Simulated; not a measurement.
**Run report: SrGdTlCuO$_{5}$, geometry relaxation (part 1 of 2)**

The run: geometry relaxation of SrGdTlCuO$_{5}$ (P4mm, 9 atoms in the cell). Method and program: DFT PBE+U, scalar-relativistic, plane waves, PAW, Ueff = 6 eV on Gd f; Ueff = 4 eV on Cu d, spin-polarised.

The structure derives from a Materials Project entry. It belongs to a series of runs on one base structure; here: La -> Gd on all its sites, cell and atoms relaxed. Figures and captions count atoms from 1; the log counts them from 0 in places.

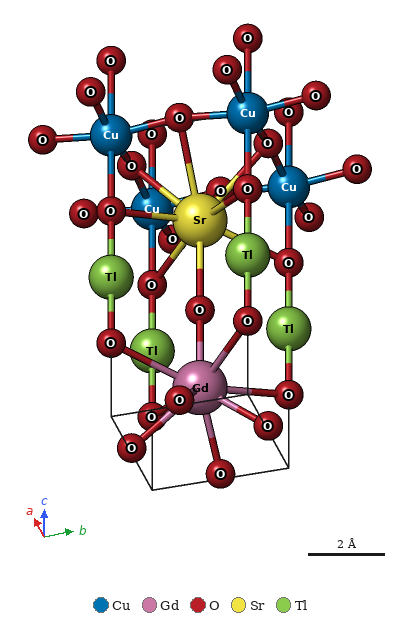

The input geometry (ball-and-stick view of the cell of the calculation, seen at an oblique angle; bonded neighbours outside the cell are drawn too). An atom can appear more than once, as a periodic image.

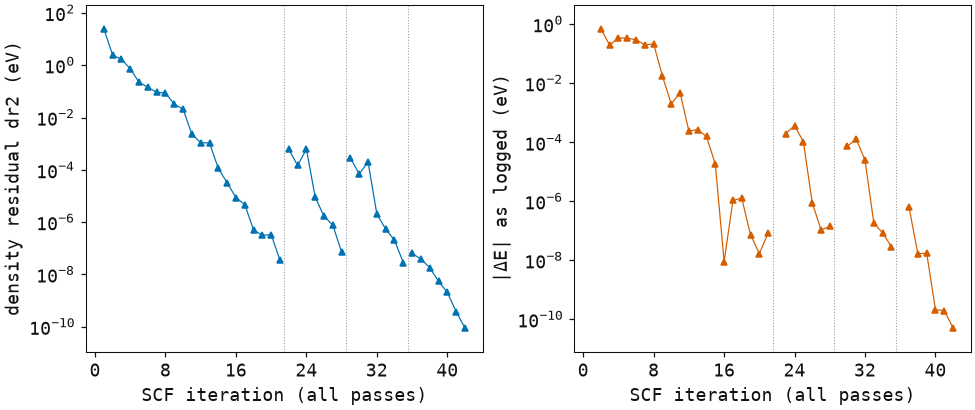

Convergence of the self-consistent field: density residual dr2 and size of the energy change against the SCF iteration. The dotted lines part the SCF passes of the relaxation: geometry steps, rejected trials and re-solves on a re-selected basis. The passes take 21, 7, 7 and 7 iterations.

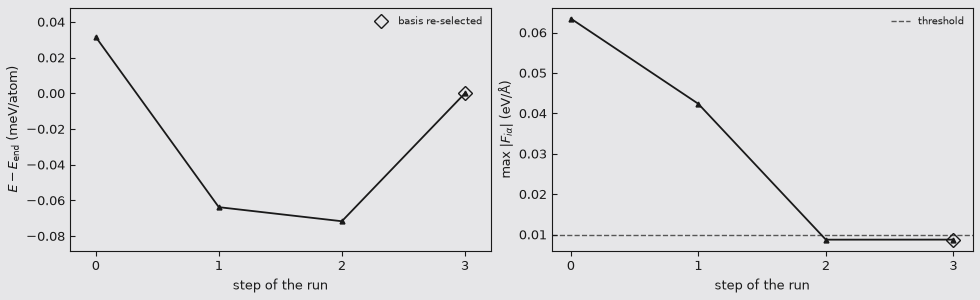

Progress of the relaxation, step by step (the first geometry is step 0 here and step 1 in the log). The atoms keep their places relative to the cell (all moves are under 0.005 Å). The energy falls by 0.1 meV per atom in 2 geometry steps. The largest force component goes from 0.063 to 0.0088 eV/Å. The pressure goes from −0.16 to −0.01 GPa. A last SCF at the same geometry on a re-selected plane-wave basis shifts the energy by +0.1 meV per atom.

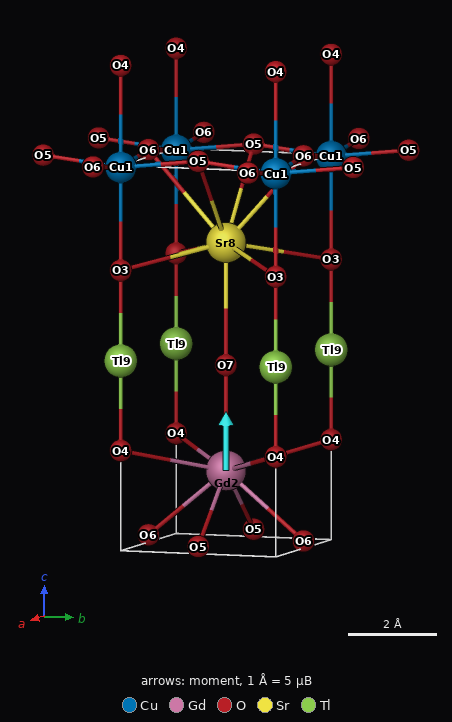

Magnetic moments of the sites as teal arrows (ball-and-stick view of the cell of the calculation, seen slightly off an axis; bonded neighbours outside the cell are drawn too; atoms are numbered from 1 in the order of the input); small moments hardly show. The run is collinear, so the axis drawn is arbitrary. Site moments: Gd2 (6.91 μB); Cu1 (−0.15 μB). They are counted near the atoms and needn't add up to the moment of the cell.

The input that produced these results follows, with the program's output.

**Input file**
```yaml
crystal:
  lattice:
    - [3.7694920749, 0.0, 0.0]
    - [0.0, 3.7694920749, 0.0]
    - [0.0, 0.0, 8.8669437198]
  atoms:
    - { symbol: Cu, position: [0.0, 0.0, 0.9953104249], spin: -0.12 }
    - { symbol: Gd, position: [0.5, 0.5, 0.1935520195], spin: 7.6 }
    - { symbol: O, position: [0.0, 0.0, 0.7272203391] }
    - { symbol: O, position: [0.0, 0.0, 0.2599223236] }
    - { symbol: O, position: [0.0, 0.5, 0.018845304] }
    - { symbol: O, position: [0.5, 0.0, 0.018845304] }
    - { symbol: O, position: [0.5, 0.5, 0.4677811093] }
    - { symbol: Sr, position: [0.5, 0.5, 0.7855454116] }
    - { symbol: Tl, position: [0.0, 0.0, 0.4929787641] }
basis:
  ecutwfc: 420
kpoints:
  mp_grid: { grid: [8, 8, 4] }
hamiltonian:
  xc: pbe
  hubbard:
    sites:
      - { species: Gd, l: f, u_eff: 6.0 }
      - { species: Cu, l: d, u_eff: 4.0 }
scf:
  occupations: { method: gaussian, width: 0.05 }
  lower_state_search: "off"
output:
  forces: true
  stress: true
  eigenvalues: true
  populations: true
  hubbard: { sites: [{ species: Gd, l: f }] }
magnetization:
  spin_polarized: true
relax:
  adjacent_minimum: "off"
  f_tol: 0.01
  max_steps: 50
  cell: { stress_tol: 0.1 }
```

Launch command:
```bash
dft run input.yaml --threads 8 --pin off --max-ram 14336MiB --backend cpu --events-out ev --progress --plain --runs-dir out
```

**Log**
```
Cu: projections on atomic orbitals take those of the free atom [Ne] 3s2 3p6 3d10 4s1, of charge +0.00 (hamiltonian.pseudopotentials.projection_atoms); the dataset's partial waves leave at most 2.0e-6 of an orbital's norm unspanned inside its sphere
Gd: projections on atomic orbitals take those of the free atom [Kr 4d10] 4f7 5s2 5p6 5d1 6s2, of charge +0.00 (hamiltonian.pseudopotentials.projection_atoms); the dataset's partial waves leave at most 2.5e-4 of an orbital's norm unspanned inside its sphere
O: projections on atomic orbitals take those of the free atom [He] 2s2 2p4, of charge +0.00 (hamiltonian.pseudopotentials.projection_atoms); the dataset's partial waves leave at most 1.9e-8 of an orbital's norm unspanned inside its sphere
Sr: projections on atomic orbitals take those of the free atom [Ar 3d10] 4s2 4p6 5s2, of charge +0.00 (hamiltonian.pseudopotentials.projection_atoms); the dataset's partial waves leave at most 2.8e-6 of an orbital's norm unspanned inside its sphere
Tl: projections on atomic orbitals take those of the free atom [Xe 4f14] 5d10 6s2 6p1, of charge +0.00 (hamiltonian.pseudopotentials.projection_atoms); the dataset's partial waves leave at most 3.0e-5 of an orbital's norm unspanned inside its sphere
Engine: dft, aarch64-unknown-linux-gnu
Pseudopotentials: kind: paw
Pseudopotential: Cu, paw, valence charge 19, recommended cutoff 420 eV (normal), Cu.paw
Pseudopotential: Gd, paw, valence charge 18, recommended cutoff 420 eV (normal), Gd.paw
Pseudopotential: O, paw, valence charge 6, recommended cutoff 420 eV (normal), O.paw
Pseudopotential: Sr, paw, valence charge 10, recommended cutoff 420 eV (normal), Sr.paw
Pseudopotential: Tl, paw, valence charge 13, recommended cutoff 420 eV (normal), Tl.paw
Functional definition: PBE
  parameter kappa = 0.804
  parameter beta = 0.06672455060314922
  exchange = pbe_x(kappa = kappa, mu = beta*pi^2/3)
  correlation = pbe_c(beta = beta)
Crystal: 9 atoms, lattice volume = 125.991 Å³
Basis set: ecut = 420 eV, 2453 PW (Γ), exchange–correlation on 54×54×120 points (8 copies of the dense FFT grid, shifted against one another)
Bands: 59, of which v1, the nominal top of the filled ones, is band 45 counted from 1 (44 counted from 0)
Symmetry: 8 space group operations
Space group: P4mm (ITA 99), of the structure as read, at distance tolerance 5.0e-5 Å
Magnetic group: BNS 99.163 (UNI 823), of the structure as read, at distance tolerance 5.0e-5 Å
k-points: 45 of 256 (time reversal used)
Non-local potential: Cu, projectors of the file, l = 0: 3, l = 1: 2, l = 2: 3, l = 3: 1
Non-local potential: Gd, projectors of the file, l = 0: 3, l = 1: 2, l = 2: 2, l = 3: 3
Non-local potential: O, projectors of the file, l = 0: 2, l = 1: 2, l = 2: 1
Non-local potential: Sr, projectors of the file, l = 0: 3, l = 1: 2, l = 2: 2
Non-local potential: Tl, projectors of the file, l = 0: 2, l = 1: 2, l = 2: 2, l = 3: 1
PAW form: soft (Blöchl's): semilocal exchange-correlation on the pseudo side does not see the compensation charge
PAW one-centre angular grid: Cu, 590 points (default); XC on 64 Gauss nodes
PAW one-centre angular grid: Gd, 590 points (default); XC on 64 Gauss nodes
PAW one-centre angular grid: O, 110 points (default); XC on 64 Gauss nodes
PAW one-centre angular grid: Sr, 110 points (default); XC on 64 Gauss nodes
PAW one-centre angular grid: Tl, 590 points (default); XC on 64 Gauss nodes
Initial density: superposition of atomic densities (chi_scale 0.1, normalization cell, long waves kept (reshape's long-wave potential 0.38 eV rms))
Starting moments: Σ|m| = 7.72 μB on 2 of 9 sites
Initial wavefunctions: pseudopotential atomic-orbital guess
Functional: x = pbe(κ = 0.804, μ = 0.2195149727645171), c = pbe(β = 0.06672455060314922)
SCF iter   1: F=—  HF=-33784.475926 eV  |F-HF|=—  |Δ(HF+E_count)|=         —  Δρ=1.38e-1 (↑1.38e-1 ↓1.06e-1)  dr2=2.48e1  dr2_m=1.25e1  M=6.373 μB ∫|m|=6.898 μB  β_m=0.30  ethr=3.10e-3  ⟨swp⟩=8.2  Hψ=23797  notcnv=0  defer=11
preconditioner: auto → Kerker (q_TF=auto, 2.580 Å⁻¹)  [metal: Δε(μ)=0.004 eV  Ē_g=12.402 eV  σ=0.050 eV  W_gap=0.05  n_scr=38 (ndim 8)  ℏωp=29.2 eV  f_vac=0.000  D(μ)=21.08/eV (n_scr^D=378)]
spin=Collinear: Kerker preconditioning applied to the charge; magnetization (m = ρ↑ − ρ↓) channel mixes plain (no charge-response kernel on spin).
SCF iter   2: F=—  HF=-33785.172604 eV  |F-HF|=—  |Δ(HF+E_count)|=   6.97e-1  Δρ=1.12e-1 (↑8.91e-2 ↓1.12e-1)  dr2=2.42e0  dr2_m=1.10e1  M=6.956 μB ∫|m|=7.451 μB  β_m=0.30  ethr=3.10e-3  ⟨swp⟩=4.0  Hψ=11714  notcnv=0  defer=489
SCF iter   3: F=—  HF=-33785.367552 eV  |F-HF|=—  |Δ(HF+E_count)|=   1.95e-1  Δρ=7.87e-2 (↑6.64e-2 ↓7.87e-2)  dr2=1.70e0  dr2_m=5.79e0  M=6.934 μB ∫|m|=7.408 μB  β_m=0.30  ethr=2.69e-3  ⟨swp⟩=2.6  Hψ=9100  notcnv=0  defer=561
SCF iter   4: F=—  HF=-33785.708309 eV  |F-HF|=—  |Δ(HF+E_count)|=   3.41e-1  Δρ=5.44e-2 (↑5.14e-2 ↓5.44e-2)  dr2=7.32e-1  dr2_m=3.15e0  M=6.901 μB ∫|m|=7.381 μB  β_m=1.00  ethr=1.89e-3  ⟨swp⟩=2.6  Hψ=7635  notcnv=0  defer=545
SCF iter   5: F=—  HF=-33785.373540 eV  |F-HF|=—  |Δ(HF+E_count)|=   3.35e-1  Δρ=6.70e-3 (↑6.70e-3 ↓5.77e-3)  dr2=2.23e-1  dr2_m=2.40e-2  M=6.860 μB ∫|m|=7.309 μB  β_m=1.00  ethr=8.14e-4  ⟨swp⟩=3.0  Hψ=10045  notcnv=0  defer=539
SCF iter   6: F=—  HF=-33785.668768 eV  |F-HF|=—  |Δ(HF+E_count)|=   2.95e-1  Δρ=4.74e-3 (↑4.59e-3 ↓4.74e-3)  dr2=1.43e-1  dr2_m=8.16e-4  M=6.847 μB ∫|m|=7.295 μB  β_m=0.30  ethr=2.48e-4  ⟨swp⟩=3.8  Hψ=11394  notcnv=0  defer=505
Mixer restart at iter 6: flushing history
spin-set hold released at iteration 6 (site moments contracting): the magnetisation degrees of freedom join the quasi-Newton model from the next iteration; the mixer history was flushed
SCF iter   7: F=—  HF=-33785.866901 eV  |F-HF|=—  |Δ(HF+E_count)|=   1.98e-1  Δρ=3.04e-3 (↑2.84e-3 ↓3.04e-3)  dr2=9.22e-2  dr2_m=7.56e-4  M=6.844 μB ∫|m|=7.295 μB  β_m=0.65  ethr=1.59e-4  ⟨swp⟩=2.3  Hψ=8939  notcnv=0  defer=479
SCF iter   8: F=—  HF=-33786.081176 eV  |F-HF|=—  |Δ(HF+E_count)|=   2.14e-1  Δρ=4.71e-3 (↑3.87e-3 ↓4.71e-3)  dr2=8.65e-2  dr2_m=9.31e-4  M=6.824 μB ∫|m|=7.307 μB  β_m=0.52  ethr=1.02e-4  ⟨swp⟩=2.7  Hψ=10091  notcnv=0  defer=479
SCF iter   9: F=—  HF=-33786.064064 eV  |F-HF|=—  |Δ(HF+E_count)|=   1.71e-2  Δρ=1.89e-3 (↑1.89e-3 ↓8.88e-4)  dr2=3.25e-2  dr2_m=1.15e-3  M=6.818 μB ∫|m|=7.314 μB  β_m=0.64  ethr=9.61e-5  ⟨swp⟩=2.2  Hψ=9855  notcnv=0  defer=474
SCF iter  10: F=—  HF=-33786.062078 eV  |F-HF|=—  |Δ(HF+E_count)|=   1.99e-3  Δρ=1.16e-3 (↑1.08e-3 ↓1.16e-3)  dr2=2.07e-2  dr2_m=1.03e-3  M=6.798 μB ∫|m|=7.334 μB  β_m=0.82  ethr=3.61e-5  ⟨swp⟩=2.0  Hψ=6579  notcnv=0  defer=461
SCF iter  11: F=—  HF=-33786.057356 eV  |F-HF|=—  |Δ(HF+E_count)|=   4.72e-3  Δρ=1.26e-3 (↑8.55e-4 ↓1.26e-3)  dr2=2.28e-3  dr2_m=9.22e-4  M=6.781 μB ∫|m|=7.358 μB  β_m=0.70  ethr=2.30e-5  ⟨swp⟩=2.5  Hψ=7715  notcnv=0  defer=461
SCF iter  12: F=—  HF=-33786.057594 eV  |F-HF|=—  |Δ(HF+E_count)|=   2.38e-4  Δρ=6.42e-4 (↑6.42e-4 ↓4.61e-4)  dr2=1.10e-3  dr2_m=2.87e-4  M=6.781 μB ∫|m|=7.356 μB  β_m=0.85  ethr=2.53e-6  ⟨swp⟩=2.0  Hψ=7496  notcnv=0  defer=458
SCF iter  13: F=—  HF=-33786.057864 eV  |F-HF|=—  |Δ(HF+E_count)|=   2.69e-4  Δρ=5.60e-4 (↑5.60e-4 ↓3.77e-4)  dr2=1.06e-3  dr2_m=5.60e-5  M=6.781 μB ∫|m|=7.355 μB  β_m=0.85  ethr=1.22e-6  ⟨swp⟩=2.0  Hψ=7655  notcnv=0  defer=458
SCF iter  14: F=—  HF=-33786.057708 eV  |F-HF|=—  |Δ(HF+E_count)|=   1.56e-4  Δρ=1.48e-4 (↑1.48e-4 ↓1.43e-4)  dr2=1.13e-4  dr2_m=4.08e-6  M=6.781 μB ∫|m|=7.355 μB  β_m=0.78  ethr=1.18e-6  ⟨swp⟩=2.0  Hψ=7695  notcnv=0  defer=458
SCF iter  15: F=—  HF=-33786.057690 eV  |F-HF|=—  |Δ(HF+E_count)|=   1.82e-5  Δρ=9.76e-5 (↑7.00e-5 ↓9.76e-5)  dr2=3.17e-5  dr2_m=1.82e-6  M=6.781 μB ∫|m|=7.355 μB  β_m=0.78  ethr=1.25e-7  ⟨swp⟩=2.1  Hψ=8093  notcnv=0  defer=459
SCF iter  16: F=—  HF=-33786.057690 eV  |F-HF|=—  |Δ(HF+E_count)|=   8.99e-9  Δρ=6.79e-5 (↑3.18e-5 ↓6.79e-5)  dr2=8.72e-6  dr2_m=6.71e-7  M=6.781 μB ∫|m|=7.355 μB  β_m=0.89  ethr=3.52e-8  ⟨swp⟩=2.1  Hψ=7797  notcnv=0  defer=482
SCF iter  17: F=—  HF=-33786.057691 eV  |F-HF|=—  |Δ(HF+E_count)|=   1.06e-6  Δρ=3.42e-5 (↑2.71e-5 ↓3.42e-5)  dr2=4.67e-6  dr2_m=1.60e-7  M=6.781 μB ∫|m|=7.355 μB  β_m=0.72  ethr=9.69e-9  ⟨swp⟩=2.0  Hψ=8742  notcnv=0  defer=482
SCF iter  18: F=—  HF=-33786.057689 eV  |F-HF|=—  |Δ(HF+E_count)|=   1.28e-6  Δρ=5.48e-6 (↑5.42e-6 ↓5.48e-6)  dr2=5.08e-7  dr2_m=4.75e-10  M=6.781 μB ∫|m|=7.355 μB  β_m=0.78  ethr=5.18e-9  ⟨swp⟩=2.2  Hψ=7243  notcnv=0  defer=482
SCF iter  19: F=—  HF=-33786.057689 eV  |F-HF|=—  |Δ(HF+E_count)|=   7.25e-8  Δρ=6.12e-6 (↑5.69e-6 ↓6.12e-6)  dr2=3.09e-7  dr2_m=9.19e-10  M=6.781 μB ∫|m|=7.355 μB  β_m=0.89  ethr=5.65e-10  ⟨swp⟩=2.0  Hψ=8719  notcnv=0  defer=482
SCF iter  20: F=—  HF=-33786.057689 eV  |F-HF|=—  |Δ(HF+E_count)|=   1.68e-8  Δρ=8.72e-6 (↑8.72e-6 ↓7.38e-6)  dr2=3.32e-7  dr2_m=9.62e-10  M=6.781 μB ∫|m|=7.355 μB  β_m=0.68  ethr=3.44e-10  ⟨swp⟩=2.0  Hψ=8864  notcnv=0  defer=482
SCF iter  21: F=-33786.057689 eV  HF=-33786.057689 eV  |F-HF|=1.79e-8  |Δ(HF+E_count)|=   8.35e-8  Δρ=2.03e-6 (↑2.03e-6 ↓1.67e-6)  dr2=3.49e-8  dr2_m=1.84e-10  M=6.781 μB ∫|m|=7.355 μB  ethr=1.11e-10  ⟨swp⟩=11.3  Hψ=26222  notcnv=0
SCF 1 converged in 21 iterations: F = -33786.057689 eV  dr2 = 3.49e-8
  greatest PAW one-centre occupation: 1.000 electrons in one spin orbital (limit 2), on the Cu atom at site 0 (counted from 0), in its partial waves of l = 0
relax step   1: F+E_penalty+E_count = -33786.05768936 eV  Δ(F+E_penalty+E_count) = +0.000e0 eV  max|allowed force component| = 6.345e-2 eV/Å  Δτ_max = 0.0000 Å  P = -0.162 GPa  Ω = 125.991 Å³  (21 SCF iters, dr2 threshold 1.00e-7 eV, accepted)
Crystal: 9 atoms, lattice volume = 125.786 Å³
Basis set: ecut = 420 eV, 2429 PW (Γ), exchange–correlation on 54×54×120 points (8 copies of the dense FFT grid, shifted against one another)
Initial density: handed on by an earlier stage of this run
Starting moments: Σ|m| = 7.72 μB on 2 of 9 sites; this step starts from the density that it was given
Initial wavefunctions: those handed on with the density
iter 1 solved again at ethr=6.27e-7 eV; its pass at ethr=3.10e-3 eV (dr2=5.64e-4 eV) is discarded
SCF iter   1: F=—  HF=-33786.058095 eV  |F-HF|=—  |Δ(HF+E_count)|=         —  Δρ=1.30e-3 (↑1.12e-3 ↓1.30e-3)  dr2=6.06e-4  dr2_m=1.58e-3  M=6.781 μB ∫|m|=7.356 μB  β_m=0.30  ethr=6.27e-7  ⟨swp⟩=3.0  Hψ=21529  notcnv=0
preconditioner: auto → Resta (q_TF=auto, 2.580 Å⁻¹)  ε∞=5.7  [insulator: Δε(μ)=0.185 eV  Ē_g=13.539 eV  σ=0.050 eV  W_gap=0.50  n_scr=38 (ndim 8)  ℏωp=29.2 eV  f_vac=0.011  D(μ)=1.02/eV (n_scr^D=2)  ε∞_Penn≈5.7]
spin=Collinear: Resta preconditioning applied to the charge; magnetization (m = ρ↑ − ρ↓) channel mixes plain (no charge-response kernel on spin).
SCF iter   2: F=—  HF=-33786.058291 eV  |F-HF|=—  |Δ(HF+E_count)|=   1.96e-4  Δρ=9.26e-4 (↑7.93e-4 ↓9.26e-4)  dr2=1.47e-4  dr2_m=8.24e-4  M=6.781 μB ∫|m|=7.356 μB  β_m=0.59  ethr=6.27e-7  ⟨swp⟩=2.2  Hψ=8138  notcnv=0
SCF iter   3: F=—  HF=-33786.058653 eV  |F-HF|=—  |Δ(HF+E_count)|=   3.62e-4  Δρ=4.37e-4 (↑4.37e-4 ↓4.09e-4)  dr2=6.14e-4  dr2_m=3.65e-5  M=6.781 μB ∫|m|=7.355 μB  β_m=0.47  ethr=1.64e-7  ⟨swp⟩=2.0  Hψ=9357  notcnv=0
SCF iter   4: F=—  HF=-33786.058548 eV  |F-HF|=—  |Δ(HF+E_count)|=   1.05e-4  Δρ=5.79e-5 (↑5.79e-5 ↓5.31e-5)  dr2=8.97e-6  dr2_m=4.13e-7  M=6.781 μB ∫|m|=7.355 μB  β_m=0.46  ethr=1.64e-7  ⟨swp⟩=2.0  Hψ=9357  notcnv=0
SCF iter   5: F=—  HF=-33786.058547 eV  |F-HF|=—  |Δ(HF+E_count)|=   9.05e-7  Δρ=1.97e-5 (↑1.66e-5 ↓1.97e-5)  dr2=1.68e-6  dr2_m=7.76e-8  M=6.781 μB ∫|m|=7.355 μB  β_m=0.60  ethr=9.97e-9  ⟨swp⟩=2.0  Hψ=6991  notcnv=0
SCF iter   6: F=—  HF=-33786.058547 eV  |F-HF|=—  |Δ(HF+E_count)|=   1.07e-7  Δρ=1.52e-5 (↑1.52e-5 ↓1.30e-5)  dr2=7.70e-7  dr2_m=6.66e-9  M=6.781 μB ∫|m|=7.355 μB  β_m=0.56  ethr=1.87e-9  ⟨swp⟩=2.0  Hψ=8861  notcnv=0
SCF iter   7: F=-33786.058547 eV  HF=-33786.058547 eV  |F-HF|=1.93e-8  |Δ(HF+E_count)|=   1.41e-7  Δρ=2.95e-6 (↑2.83e-6 ↓2.95e-6)  dr2=7.07e-8  dr2_m=1.41e-9  M=6.781 μB ∫|m|=7.355 μB  ethr=2.80e-10  ⟨swp⟩=4.1  Hψ=19184  notcnv=0
the search or the solves at the SCF's close seem to have found levels that the self-consistency loop had missed (the run counts 1). By its estimate they hold under 1e-12 electrons; where the run keeps them, the occupations were computed again with them
SCF 2 converged in 7 iterations: F = -33786.058547 eV  dr2 = 7.07e-8
relax step   2: F+E_penalty+E_count = -33786.05854692 eV  Δ(F+E_penalty+E_count) = -8.576e-4 eV  max|allowed force component| = 4.236e-2 eV/Å  Δτ_max = 0.0042 Å  P = +0.015 GPa  Ω = 125.786 Å³  energy of the carried Pulay correction = +6.589e-4 eV  (7 SCF iters, dr2 threshold 2.52e-7 eV, accepted)
Crystal: 9 atoms, lattice volume = 125.807 Å³
iter 1 solved again at ethr=2.86e-7 eV; its pass at ethr=3.10e-3 eV (dr2=2.58e-4 eV) is discarded
```

Cost: the PBE+U cell relaxation behind this (9 atoms in its input) needed 65 s of wall time on 8 threads of Arm Neoverse V1, with a peak memory of 1.2 GiB. The host was shared, so the time is rough. The program was a development build.
